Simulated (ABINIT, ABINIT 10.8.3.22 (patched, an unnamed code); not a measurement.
**KMgF3 (Pm-3m): one start, several treatments of the self-energy**

Aim: compare treatments of exchange, screening and correlation for the gap of KMgF3 (Pm-3m).

Main program and level: ABINIT 10.8.3.22 (patched build); PBE and many-body steps on it, plane waves.

### Step 1. The starting structure

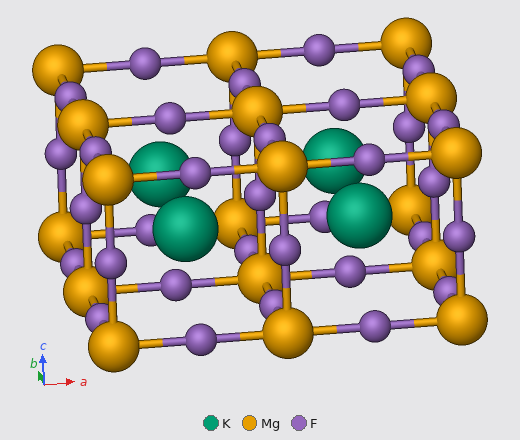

Start, viewed slightly off an axis; potassium teal, magnesium orange, fluorine purple. 2×2×1 cells are drawn. Some periodic images of atoms are drawn too.

The cell and positions come from the Crystallography Open Database and are kept as given unless a step says otherwise.

### Step 2. Empty states on the mesh, 2×2×2 mesh, 134 bands

This step: ABINIT 10.8.3.22 (patched build); DFT, PBE, plane waves, norm-conserving pseudopotentials.

The sums over transitions need many empty states on a uniform mesh; this step solves for them.

run.abi reads:

```
acell 3*1.0 Angstrom
rprim 
  3.985900000000 0.000000000000 0.000000000000
  0.000000000000 3.985900000000 0.000000000000
  0.000000000000 0.000000000000 3.985900000000
ntypat 3
znucl 19 12 9
natom 5
typat 1 2 3 3 3
xred 
  0.500000000000 0.500000000000 0.500000000000
  0.000000000000 0.000000000000 0.000000000000
  0.500000000000 0.000000000000 0.000000000000
  0.000000000000 0.500000000000 0.000000000000
  0.000000000000 0.000000000000 0.500000000000
pp_dirpath "pseudos"
pseudos "K.upf, Mg.upf, F.upf"
ecut 38
ngkpt 2 2 2
nshiftk 1
shiftk 0 0 0
kptopt 1
chksymbreak 0
iscf -2
irdden 1
istwfk *1
nband 134
nbdbuf 12
tolwfr 1e-09
nstep 60
prtvol 0
indata_prefix "in"
outdata_prefix "out"
tmpdata_prefix "tmp"
```

Started as:

```sh
$ abinit run.abi > log
```

Numbers of over 12 decimals in the logs are rounded to 6 here.

Log:

```text
.Version 10.8.3.22 of ABINIT. v10.8.2 released Aug 2026.

 Symmetries : space group Pm -3 m (#221); Bravais cP (primitive cubic)
[... echo of the input left out ...]
== DATASET  1 ==================================================================
-   mpi_nproc: 1, omp_nthreads: -1 (-1 if OMP is not activated)

--- !DatasetInfo
iteration_state: {dtset: 1, }
dimensions: {natom: 5, nkpt: 4, mband: 134, nsppol: 1, nspinor: 1, nspden: 1, mpw: 4801, }
cutoff_energies: {ecut:  38.0, pawecutdg:  -1.0, }
[...]
2.68626    2.73783    2.75186    2.80872    2.80872    2.86245    2.86245    2.86245
   2.86510    2.86510    2.86510    3.01706    3.01706    3.01706    3.04158    3.04265
   3.04266    3.07573    3.07576    3.07584    3.13209    3.13412
 prteigrs : prtvol=0 or 1, do not print more k-points.

== END DATASET(S) ==============================================================
================================================================================

 -outvars: echo values of variables after computation  --------
            nband         134
             nkpt           4
          spgroup         221
 [... the other variables as echoed above ...]

 Calculation completed.
```

The job ended after 67 s (1 MPI rank of Arm Neoverse V2, shared host; peak memory 0.11 GiB).

This step gave:

| Quantity | Value |
| --- | --- |
| gap | 7.354 eV |
| k of the valence top | 0.5, 0.5, 0.5 |
| k of the conduction bottom | 0, 0, 0 |
| least direct gap | 7.679 eV |
| k points computed | 4 |
| lowest point of the top converged band, above the valence top | 75.4994 eV |

On this mesh the gap is 7.354 eV.

The density comes from a self-consistent run that is not shown.

### Step 3. Screening, 2×2×2 mesh, 61 bands, screening to 114.3 eV

The RPA dielectric matrix is built and inverted for each q.

This step: RPA screening on PBE, plane waves, norm-conserving pseudopotentials.

Edit run.abi of step 2 so:

```diff
@@ -23,10 +23,11 @@
 chksymbreak 0
-iscf -2
-irdden 1
 istwfk *1
-nband 134
-nbdbuf 12
-tolwfr 1e-09
-nstep 60
-prtvol 0
+occopt 1
+irdwfk 1
+optdriver 3
+nband 61
+ecuteps 4.2
+inclvkb 2
+awtr 1
+symchi 1
 indata_prefix "in"
```

Started as:

```sh
$ abinit run.abi > log
```

Log:

```text
.Version 10.8.3.22 of ABINIT. v10.8.2 released Aug 2026.

 Symmetries : space group Pm -3 m (#221); Bravais cP (primitive cubic)
[... echo of the input left out ...]
== DATASET  1 ==================================================================
-   mpi_nproc: 1, omp_nthreads: -1 (-1 if OMP is not activated)

--- !DatasetInfo
iteration_state: {dtset: 1, }
dimensions: {natom: 5, nkpt: 4, mband: 61, nsppol: 1, nspinor: 1, nspden: 1, mpw: 4801, }
cutoff_energies: {ecut:  38.0, pawecutdg:  -1.0, }
electrons: {nelect:   4.00000000E+01, charge:   0.00000000E+00, occopt:   1.00000000E+00, tsmear:   1.00000000E-02, }

 SCREENING: Calculation of the susceptibility and dielectric matrices

 Based on a program developped by R.W. Godby, V. Olevano, G. Onida, and L. Reining.
 Incorporated in ABINIT by V. Olevano, G.-M. Rignanese, and M. Torrent.
.Using double precision arithmetic ; gwpc =  8

[... cell and pseudopotentials left out ...]
--------------------------------------------------------------------------------

 ==== K-mesh for the wavefunctions ====
 Number of points in the irreducible wedge :     4
[... list of points left out ...]
 Together with 48 symmetry operations and time-reversal symmetry
 yields     8 points in the full Brillouin Zone.

 ==== Q-mesh for the screening function ====
 Number of points in the irreducible wedge :     4
[... list of points left out ...]
 Together with 48 symmetry operations and time-reversal symmetry
 yields     8 points in the full Brillouin Zone.

 setmesh: FFT mesh size selected  =    27x   27x   27
          total number of points  =        19683

 vcoul_init : cutoff-mode = AUXILIARY_FUNCTION
 q-points for optical limit:   1
     1)      0.000010    0.000020    0.000030

- screening: taking advantage of time-reversal symmetry
- Maximum band index for partially occupied states nbvw = 20
- Remaining bands to be divided among processors   nbcw = 41
- Number of bands treated by each node ~41

 Number of electrons calculated from density =   40.0000; Expected =   40.0000
 average of density, n =  0.093602
 r_s =    1.3663
 omega_plasma =   29.5119 [eV]

 calculating chi0 at frequencies [eV] :
  1    0.000000E+00    0.000000E+00
  2    0.000000E+00    2.951194E+01

--------------------------------------------------------------------------------
  q-point number  1        q = ( 0.000000, 0.000000, 0.000000) [r.l.u.]
--------------------------------------------------------------------------------
[... chi0 elements left out ...]
 For q-point:  0.000010 0.000020 0.000030
  dielectric constant =   2.0149
  dielectric constant without local fields =   2.1493

  Average fulfillment of the sum rule on Im[epsilon] for q-point    1 :     30.43  [%]
[... wings left out ...]
  q-point number  2        q = ( 0.500000, 0.000000, 0.000000) [r.l.u.]
--------------------------------------------------------------------------------
[... chi0 elements left out ...]
  Average fulfillment of the sum rule on Im[epsilon] for q-point    2 :     38.22  [%]

 [... 2 further q-points ...]
```

It took 14 s on 1 MPI rank; peak memory 0.21 GiB.

Numbers from this step:

| Property | Result |
| --- | --- |
| ε∞ with local fields, on this mesh, along the program's q direction | 2.015 |
| the same without local fields | 2.149 |
| plasma frequency | 29.51 eV |
| plane waves in the screening matrix | 179 |

Local fields lower ε∞ by 6 %. On a Γ-centred mesh this coarse the value itself is usually too large, while a short band sum pulls it down.

### Step 4. G0W0, Godby-Needs plasmon pole

The self-energy is evaluated for the states that the input lists, and the levels follow from it, in one-shot runs by the linearised quasiparticle equation.

This step: G0W0 on PBE, plane waves, norm-conserving pseudopotentials.

Edit run.abi of step 3 so:

```diff
@@ -26,8 +26,17 @@
 irdwfk 1
-optdriver 3
+optdriver 4
 nband 61
+gwcalctyp 0
+ecutsigx 38
+symsigma 1
+nkptgw 2
+kptgw 
+  0.5000000000 0.5000000000 0.5000000000
+  0.0000000000 0.0000000000 0.0000000000
+bdgw 
+  18 23
+  18 23
 ecuteps 4.2
-inclvkb 2
-awtr 1
-symchi 1
+irdscr 1
+ppmodel 1
 indata_prefix "in"
```

Started as:

```sh
$ abinit run.abi > log
```

Log:

```text
.Version 10.8.3.22 of ABINIT. v10.8.2 released Aug 2026.

 Symmetries : space group Pm -3 m (#221); Bravais cP (primitive cubic)
[... echo of the input left out ...]
== DATASET  1 ==================================================================
-   mpi_nproc: 1, omp_nthreads: -1 (-1 if OMP is not activated)

--- !DatasetInfo
iteration_state: {dtset: 1, }
dimensions: {natom: 5, nkpt: 4, mband: 61, nsppol: 1, nspinor: 1, nspden: 1, mpw: 4801, }
cutoff_energies: {ecut:  38.0, pawecutdg:  -1.0, }
electrons: {nelect:   4.00000000E+01, charge:   0.00000000E+00, occopt:   1.00000000E+00, tsmear:   1.00000000E-02, }

 SIGMA: Calculation of the GW corrections

 Based on a program developped by R.W. Godby, V. Olevano, G. Onida, and L. Reining.
 Incorporated in ABINIT by V. Olevano, G.-M. Rignanese, and M. Torrent.
.Using double precision arithmetic ; gwpc =  8

[... cell and pseudopotentials left out ...]
--------------------------------------------------------------------------------

 ==== K-mesh for the wavefunctions ====
 Number of points in the irreducible wedge :     4
[... list of points left out ...]
 Together with 48 symmetry operations and time-reversal symmetry
 yields     8 points in the full Brillouin Zone.

 ==== Q-mesh for screening function ====
 Number of points in the irreducible wedge :     4
[... list of points left out ...]
 Together with 48 symmetry operations and time-reversal symmetry
 yields     8 points in the full Brillouin Zone.

 vcoul_init : cutoff-mode = AUXILIARY_FUNCTION
 q-points for optical limit:   1
     1)      0.000010    0.000020    0.000030
 setmesh: FFT mesh size selected  =    45x   45x   45
          total number of points  =        91125

 Number of electrons calculated from density =   40.0000; Expected =   40.0000
 average of density, n =  0.093602
 r_s =    1.3663
 omega_plasma =   29.5119 [eV]

 === KS Band Gaps ===
  >>>> For spin  1
   Minimum direct gap =   7.6793 [eV], located at k-point      :   0.0000  0.0000  0.0000
   Fundamental gap    =   7.3534 [eV], Top of valence bands at :   0.5000  0.5000  0.5000
                                       Bottom of conduction at :   0.0000  0.0000  0.0000
 SIGMA fundamental parameters:
 PLASMON POLE MODEL  1
 number of plane-waves for SigmaX                 4801
 number of plane-waves for SigmaC and W            179
 number of plane-waves for wavefunctions          4801
 number of bands                                    61
 number of independent spin polarizations            1
 number of spinorial components                      1
 number of k-points in IBZ                           4
 number of q-points in IBZ                           4
 number of symmetry operations                      48
 number of k-points in BZ                            8
 number of q-points in BZ                            8
 number of frequencies for dSigma/dE                 9
 frequency step for dSigma/dE [eV]                0.25
 number of omega for Sigma on real axis              0
 max omega for Sigma on real axis  [eV]           0.00
 zcut for avoiding poles [eV]                     0.10

 EPSILON^-1 parameters (SCR file):
 dimension of the eps^-1 matrix on file            179
 dimension of the eps^-1 matrix used               179
 number of plane-waves for wavefunctions          4801
 number of bands                                    61
 number of q-points in IBZ                           4
 number of frequencies                               2
 number of real frequencies                          1
 number of imag frequencies                          1

 matrix elements of self-energy operator (all in [eV])

 Perturbative Calculation

--- !SelfEnergy_ee
iteration_state: {dtset: 1, }
kpoint     : [   0.500,    0.500,    0.500, ]
spin       : 1
KS_gap     :   10.483
QP_gap     :   15.193
Delta_QP_KS:    4.709
data: !SigmaeeData |
     Band     E0 <VxcDFT>   SigX SigC(E0)      Z dSigC/dE  Sig(E)    E-E0       E
       18   0.825 -22.989 -30.354   5.043   0.829  -0.206 -24.914  -1.925  -1.100
       19   0.825 -22.989 -30.354   5.043   0.829  -0.206 -24.914  -1.925  -1.100
       20   0.825 -22.989 -30.354   5.043   0.829  -0.206 -24.914  -1.925  -1.100
       21  11.308 -11.314  -5.632  -2.583   0.898  -0.113  -8.530   2.784  14.092
       22  11.308 -11.314  -5.632  -2.583   0.898  -0.113  -8.530   2.784  14.092
       23  11.308 -11.314  -5.632  -2.583   0.898  -0.113  -8.530   2.784  14.092

--- !SelfEnergy_ee
iteration_state: {dtset: 1, }
kpoint     : [   0.000,    0.000,    0.000, ]
spin       : 1
KS_gap     :    7.679
QP_gap     :   11.495
Delta_QP_KS:    3.816
data: !SigmaeeData |
     Band     E0 <VxcDFT>   SigX SigC(E0)      Z dSigC/dE  Sig(E)    E-E0       E
[...]
21   8.179 -10.716  -6.020  -2.635   0.899  -0.113  -8.863   1.853  10.031
       22  10.942 -10.106  -4.678  -2.546   0.901  -0.109  -7.508   2.598  13.540
       23  10.942 -10.106  -4.678  -2.546   0.901  -0.109  -7.508   2.598  13.540

== END DATASET(S) ==============================================================
================================================================================

 -outvars: echo values of variables after computation  --------
           etotal      0.0000000000E+00
            nband          61
             nkpt           4
          spgroup         221
 [... the other variables as echoed above ...]

 Calculation completed.
```

Elapsed: 7.1 s, on 1 MPI rank; peak memory 0.26 GiB.

This step gave:

| Item | Value |
| --- | --- |
| G0W0 gap on the points computed | 11.13 eV |
| starting gap on the mesh | 7.354 eV |
| k of the valence top | 0.5, 0.5, 0.5 |
| k of the conduction bottom | 0, 0, 0 |
| Z at the valence top | 0.829 |
| Z at the conduction bottom | 0.899 |
| least direct G0W0 gap on the computed points | 11.50 eV |

The gap on the mesh goes from 7.35 eV to 11.13 eV, a correction of +3.78 eV.

### Step 5. G0W0, Hybertsen-Louie plasmon pole

Edit run.abi of step 4 so:

```diff
@@ -40,3 +40,3 @@
 irdscr 1
-ppmodel 1
+ppmodel 2
 indata_prefix "in"
```

Started as:

```sh
$ abinit run.abi > log
```

Log:

```text
.Version 10.8.3.22 of ABINIT. v10.8.2 released Aug 2026.

 Symmetries : space group Pm -3 m (#221); Bravais cP (primitive cubic)
[... echo of the input left out ...]
== DATASET  1 ==================================================================
-   mpi_nproc: 1, omp_nthreads: -1 (-1 if OMP is not activated)

--- !DatasetInfo
iteration_state: {dtset: 1, }
dimensions: {natom: 5, nkpt: 4, mband: 61, nsppol: 1, nspinor: 1, nspden: 1, mpw: 4801, }
cutoff_energies: {ecut:  38.0, pawecutdg:  -1.0, }
electrons: {nelect:   4.00000000E+01, charge:   0.00000000E+00, occopt:   1.00000000E+00, tsmear:   1.00000000E-02, }

 SIGMA: Calculation of the GW corrections

 Based on a program developped by R.W. Godby, V. Olevano, G. Onida, and L. Reining.
 Incorporated in ABINIT by V. Olevano, G.-M. Rignanese, and M. Torrent.
.Using double precision arithmetic ; gwpc =  8

[... cell and pseudopotentials left out ...]
--------------------------------------------------------------------------------

 ==== K-mesh for the wavefunctions ====
 Number of points in the irreducible wedge :     4
[... list of points left out ...]
 Together with 48 symmetry operations and time-reversal symmetry
 yields     8 points in the full Brillouin Zone.

 ==== Q-mesh for screening function ====
 Number of points in the irreducible wedge :     4
[... list of points left out ...]
 Together with 48 symmetry operations and time-reversal symmetry
 yields     8 points in the full Brillouin Zone.

 vcoul_init : cutoff-mode = AUXILIARY_FUNCTION
 q-points for optical limit:   1
     1)      0.000010    0.000020    0.000030
 setmesh: FFT mesh size selected  =    45x   45x   45
          total number of points  =        91125

 Number of electrons calculated from density =   40.0000; Expected =   40.0000
[...]
number of omega for Sigma on real axis              0
 max omega for Sigma on real axis  [eV]           0.00
 zcut for avoiding poles [eV]                     0.10

 EPSILON^-1 parameters (SCR file):
 dimension of the eps^-1 matrix on file            179
 dimension of the eps^-1 matrix used               179
 number of plane-waves for wavefunctions          4801
 number of bands                                    61
 number of q-points in IBZ                           4
 number of frequencies                               2
 number of real frequencies                          1
 number of imag frequencies                          1

 matrix elements of self-energy operator (all in [eV])

 Perturbative Calculation

--- !SelfEnergy_ee
iteration_state: {dtset: 1, }
kpoint     : [   0.500,    0.500,    0.500, ]
spin       : 1
KS_gap     :   10.483
QP_gap     :   15.814
Delta_QP_KS:    5.331
data: !SigmaeeData |
     Band     E0 <VxcDFT>   SigX SigC(E0)      Z dSigC/dE  Sig(E)    E-E0       E
       18   0.825 -22.989 -30.354   4.503   0.899  -0.112 -25.562  -2.574  -1.748
       19   0.825 -22.989 -30.354   4.503   0.899  -0.112 -25.562  -2.574  -1.748
       20   0.825 -22.989 -30.354   4.503   0.899  -0.112 -25.562  -2.574  -1.748
[...]
--- !SelfEnergy_ee
iteration_state: {dtset: 1, }
kpoint     : [   0.000,    0.000,    0.000, ]
spin       : 1
KS_gap     :    7.679
QP_gap     :   11.992
Delta_QP_KS:    4.313
data: !SigmaeeData |
     Band     E0 <VxcDFT>   SigX SigC(E0)      Z dSigC/dE  Sig(E)    E-E0       E
[...]
22  10.942 -10.106  -4.678  -2.678   0.934  -0.070  -7.537   2.570  13.511
       23  10.942 -10.106  -4.678  -2.678   0.934  -0.070  -7.537   2.570  13.511

== END DATASET(S) ==============================================================
================================================================================

 -outvars: echo values of variables after computation  --------
           etotal      0.0000000000E+00
            nband          61
             nkpt           4
          spgroup         221
 [... the other variables as echoed above ...]

 Calculation completed.
```

Elapsed: 7 s, on 1 MPI rank; peak memory 0.26 GiB.

This step gave:

```
G0W0 gap on the points computed              : 11.66 eV
starting gap on the mesh                     : 7.354 eV
k of the valence top                         : 0.5, 0.5, 0.5
k of the conduction bottom                   : 0, 0, 0
Z at the valence top                         : 0.899
Z at the conduction bottom                   : 0.932
least direct G0W0 gap on the computed points : 11.99 eV
```

Against G0W0 in ABINIT (2×2×2 mesh, 61 bands, screening to 114.3 eV, Godby-Needs plasmon pole), the gap moves by +0.526 eV.

### Step 6. G0W0, von der Linden-Horsch plasmon pole

Edit run.abi of step 5 so:

```diff
@@ -40,3 +40,3 @@
 irdscr 1
-ppmodel 2
+ppmodel 3
 indata_prefix "in"
```

Started as:

```sh
$ abinit run.abi > log
```

Log:

```text
.Version 10.8.3.22 of ABINIT. v10.8.2 released Aug 2026.

 Symmetries : space group Pm -3 m (#221); Bravais cP (primitive cubic)
[... echo of the input left out ...]
== DATASET  1 ==================================================================
-   mpi_nproc: 1, omp_nthreads: -1 (-1 if OMP is not activated)

--- !DatasetInfo
iteration_state: {dtset: 1, }
dimensions: {natom: 5, nkpt: 4, mband: 61, nsppol: 1, nspinor: 1, nspden: 1, mpw: 4801, }
cutoff_energies: {ecut:  38.0, pawecutdg:  -1.0, }
[...]
Band     E0 <VxcDFT>   SigX SigC(E0)      Z dSigC/dE  Sig(E)    E-E0       E
[...]
22  10.942 -10.106  -4.678  -2.671   0.943  -0.060  -7.507   2.600  13.542
       23  10.942 -10.106  -4.678  -2.671   0.943  -0.060  -7.507   2.600  13.542

== END DATASET(S) ==============================================================
================================================================================

 -outvars: echo values of variables after computation  --------
           etotal      0.0000000000E+00
            nband          61
             nkpt           4
          spgroup         221
 [... the other variables as echoed above ...]

 Calculation completed.
```

Run time: 4.8 s. Hardware: 1 MPI rank; peak memory 0.26 GiB.

This step gave:

```yaml
g0w0_gap_on_the_points_computed: 11.28 eV
starting_gap_on_the_mesh: 7.354 eV
k_of_the_valence_top: 0.5, 0.5, 0.5
k_of_the_conduction_bottom: 0, 0, 0
least_direct_g0w0_gap_on_the_computed_points: 11.65 eV
```

Against G0W0 in ABINIT (2×2×2 mesh, 61 bands, screening to 114.3 eV, Godby-Needs plasmon pole), the gap moves by +0.148 eV.

(Part 1 of 2 ends here.)

[Paths, hosts, dates, memory and timing lines, banners, echoed tables and standing remarks are left out of the program output.]

[Logs are printed without paths, hosts, clocks, repeated set-up lines and the standing remarks that a program may print on its own settings, such as how far it seeks lower states.]

[Runs of the session that timed out or met a known fault of the program may be left out.]

[Hosts, paths, dates, database ids (printed as entryN), source tags and the programs' standing remarks are cut or masked in the printed files.]

[G0W0 gaps are taken among the corrected bands and points alone; a level outside them can change the order at an edge.]

[Where the unnamed code stands beside ABINIT at settings called matched, ABINIT's density can come from a denser mesh and the files from another edition; pairs whose starting gaps differed by over 0.03 eV were left out, so agreement reads better than it is.]
